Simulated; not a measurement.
**Run report: Tl, single-point calculation**

Tl (2 atoms in the cell), computed with DFT PBEsol, scalar-relativistic, plane waves, PAW, no spin polarisation.

The structure derives from an entry of the Crystallography Open Database. It belongs to a series of runs on one base structure; here: a random strain and shift of atoms within the space group. Figures and captions count atoms from 1; the log counts them from 0 in places.

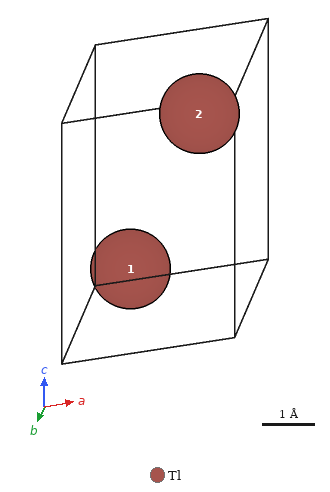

*The structure (spheres-only view of the cell of the calculation, seen at an oblique angle; atoms are numbered from 1 in the order of the input).*

Input:
```yaml
crystal:
  lattice:
    - [3.5479624728, 0.0, 0.0]
    - [-1.7739812364, 3.0726256331, 0.0]
    - [0.0, 0.0, 5.17477025]
  atoms:
    - { symbol: Tl, position: [0.3333333333, 0.6666666667, 0.25] }
    - { symbol: Tl, position: [0.6666666667, 0.3333333333, 0.75] }
basis:
  ecutwfc: 420
kpoints:
  mp_grid: { grid: [15, 15, 8] }
hamiltonian:
  xc: pbesol
scf:
  occupations: { method: gaussian, width: 0.1 }
output:
  forces: true
  stress: true
  eigenvalues: true
```

Hardware: 1 thread of an x86-64 CPU, shared host.

Launch command:
```bash
dft run input.yaml --threads 1 --pin off --max-ram 1331MiB --backend cpu --events-out ev --progress --plain --runs-dir out
```

Output:
```
Engine: dft, x86_64-unknown-linux-gnu
Pseudopotentials: kind: paw
Pseudopotential: Tl, paw, valence charge 13, recommended cutoff 420 eV (normal), Tl.paw
Functional definition: PBEsol
  exchange = pbesol_x
  correlation = pbesol_c
Crystal: 2 atoms, lattice volume = 56.413 Å³
Basis set: ecut = 420 eV, 1091 PW (Γ), exchange–correlation on 48×48×72 points (8 copies of the dense FFT grid, shifted against one another)
Bands: 17, of which v1, the nominal top of the filled ones, is band 13 counted from 1 (12 counted from 0)
Symmetry: 24 space group operations
Space group: P63/mmc (ITA 194), of the structure as read, at distance tolerance 3.8e-5 Å
k-points: 135 of 1800
Non-local potential: Tl, projectors of the file, l = 0: 2, l = 1: 2, l = 2: 2, l = 3: 1
PAW form: soft (Blöchl's): semilocal exchange-correlation on the pseudo side does not see the compensation charge
PAW frozen core: Tl, regenerated for the run's functional, and the local potential with it (the file was generated under x = pbe(κ = 0.804, μ = 0.2195149727645171), c = pbe(β = 0.06672455060314922))
PAW one-centre angular grid: Tl, 590 points (default); XC on 64 Gauss nodes
Initial density: superposition of atomic densities (neutral atoms: chi_scale 0, normalization atom), corrected by the library's trained network
Initial wavefunctions: pseudopotential atomic-orbital guess
Functional: x = pbesol(κ = 0.804, μ = 0.12345679012345678), c = pbesol(β = 0.046)
SCF iter   1: F=—  HF=-22591.342804 eV  |F-HF|=—  |Δ(HF+E_count)|=         —  Δρ=2.69e-3  dr2=4.61e-3  ethr=1.77e-3  ⟨swp⟩=5.8  Hψ=11385  notcnv=0
preconditioner: auto → Kerker (q_TF=auto, 2.398 Å⁻¹)  [metal: Δε(μ)=0.017 eV  Ē_g=13.706 eV  σ=0.100 eV  W_gap=0.10  n_scr=20 (ndim 8)  ℏωp=25.2 eV  f_vac=0.000  D(μ)=0.66/eV (n_scr^D=2)]
SCF iter   2: F=—  HF=-22591.339329 eV  |F-HF|=—  |Δ(HF+E_count)|=   3.47e-3  Δρ=1.10e-3  dr2=9.19e-4  ethr=1.77e-5  ⟨swp⟩=2.5  Hψ=5045  notcnv=0
SCF iter   3: F=—  HF=-22591.339004 eV  |F-HF|=—  |Δ(HF+E_count)|=   3.25e-4  Δρ=2.93e-4  dr2=5.77e-5  ethr=3.53e-6  ⟨swp⟩=2.0  Hψ=3634  notcnv=0
SCF iter   4: F=—  HF=-22591.338994 eV  |F-HF|=—  |Δ(HF+E_count)|=   1.03e-5  Δρ=8.10e-5  dr2=2.47e-6  ethr=2.22e-7  ⟨swp⟩=2.5  Hψ=3981  notcnv=0
SCF iter   5: F=—  HF=-22591.338993 eV  |F-HF|=—  |Δ(HF+E_count)|=   1.84e-7  Δρ=1.98e-5  dr2=1.51e-7  ethr=9.49e-9  ⟨swp⟩=2.0  Hψ=3848  notcnv=0
SCF iter   6: F=-22591.338993 eV  HF=-22591.338993 eV  |F-HF|=8.29e-10  |Δ(HF+E_count)|=   2.11e-8  Δρ=3.29e-6  dr2=5.88e-9  ethr=3.85e-10  ⟨swp⟩=4.7  Hψ=7235  notcnv=0
SCF 1 converged in 6 iterations: F = -22591.338993 eV  dr2 = 5.88e-9
  greatest PAW one-centre occupation: 0.962 electrons in one spin orbital (limit 2), on the Tl atom at site 1 (counted from 0), in its partial waves of l = 2
```

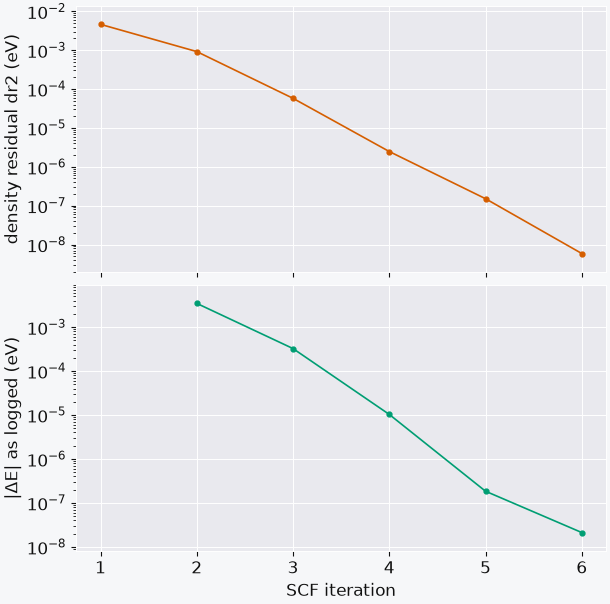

*Convergence of the self-consistent field: density residual dr2 and size of the energy change against the SCF iteration.*

The residual falls at every step.

```
SCF converged after 6 iterations
Free energy (F): -22591.338993 eV
Harris-Foulkes:  -22591.338993 eV  (|F-HF|=8.29e-10)
Internal energy: -22591.335708 eV  (E = F + TS)
E sigma→0 (E₀):  -22591.337351 eV
Entropy (-TS):   -0.003286 eV (-1.643 meV/atom)
Fermi energy:    10.452109 eV
--- Per-component energies (eV) ---
  E_band       = 16.774008
  E_kinetic    = 667.657085
  E_local      = -1741.464714  (includes V_loc(G=0)·N_el)
  E_nonlocal   = 638.257260
  E_hartree    = 642.206639
  E_xc         = -458.079068
  E_vxc        = -285.093465  (∫ρ·V_xc dr)
  E_paw        = -20034.772237  (= ΣΔE_a)
  E_vpaw       = -546.996914  (= ΣTr[D̂ρ^β])
  E_aug_tail   = 0.000067  (compensation charges beyond the density's cutoff)
  E_ewald      = -2305.217269
  E_core_change = 0.076530  (= ΣΔE_core)
  E_smearing   = -0.003286  (= −TS)
  E_closure    = 0.000000  (closes the sum)
  Σ components = -22591.338993   (vs F -22591.338993, Δ=0.00e0)
--- Forces (eV/Å), atoms counted from 1 ---
  atom   1  Tl     0.00000000     0.00000000     0.00000000
  atom   2  Tl     0.00000000    -0.00000000     0.00000000
  max |Σ_I F_I| component: 4.63e-18 eV/Å
--- Stress (GPa, compression-positive) ---
        0.066732       0.000000       0.000000
        0.000000       0.066732       0.000000
        0.000000       0.000000       2.462971
  P = ⅓ Tr σ = 0.8655 GPa (8.655 kbar)
--- Band table (eV; the first three rows and the last of 135) ---
  k-point 0: bands = ["-1.3797", "-1.0950", "-1.0950", "-1.0890", "-1.0890", "-1.0210", "-1.0147", "-1.0147", "-0.6058", "-0.6058", "0.2570", "6.2567", "7.8619", "17.3819", "17.3819", "19.7424", "19.7424"]
  k-point 1: bands = ["-1.3622", "-1.1598", "-1.1598", "-1.0337", "-1.0337", "-1.0229", "-1.0026", "-1.0026", "-0.6080", "-0.6080", "0.3496", "5.2926", "9.0142", "17.4650", "17.4650", "19.6633", "19.6633"]
  k-point 2: bands = ["-1.3128", "-1.1986", "-1.1986", "-1.0810", "-1.0810", "-1.0403", "-0.9022", "-0.9022", "-0.6211", "-0.6211", "0.6416", "3.9923", "10.8778", "17.7074", "17.7074", "19.4209", "19.4209"]
  k-point 134: bands = ["-1.3316", "-1.3316", "-1.0545", "-1.0545", "-0.9312", "-0.9312", "-0.8940", "-0.8940", "-0.6280", "-0.6280", "6.1567", "6.1567", "9.1988", "9.1988", "10.5926", "10.5926", "19.1996"]
```

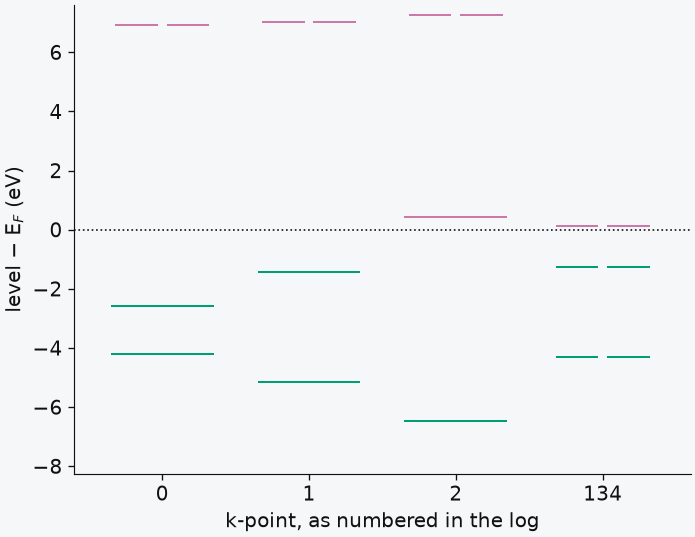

*Kohn–Sham levels near the Fermi level (dotted) at the few k-points that the log prints; levels within 0.02 eV of each other stand side by side.*

The system is metallic on the full mesh.

Key numbers:

| quantity | value |
| --- | --- |
| outcome | converged |
| space group (tolerance 0.01 Å) | P6₃/mmc (194) |
| electrons treated | 26 |
| free energy | −22591.3390 eV |
| Fermi energy | 10.452 eV |
| gap on the k-point mesh | none (metallic) |
| pressure | 0.87 GPa |
| largest force (length of the vector) | under 0.001 eV/Å |
| wall time | 10 s |
| peak memory | 0.4 GiB |

Notes:

Spin–orbit coupling is left out, which matters for Tl.
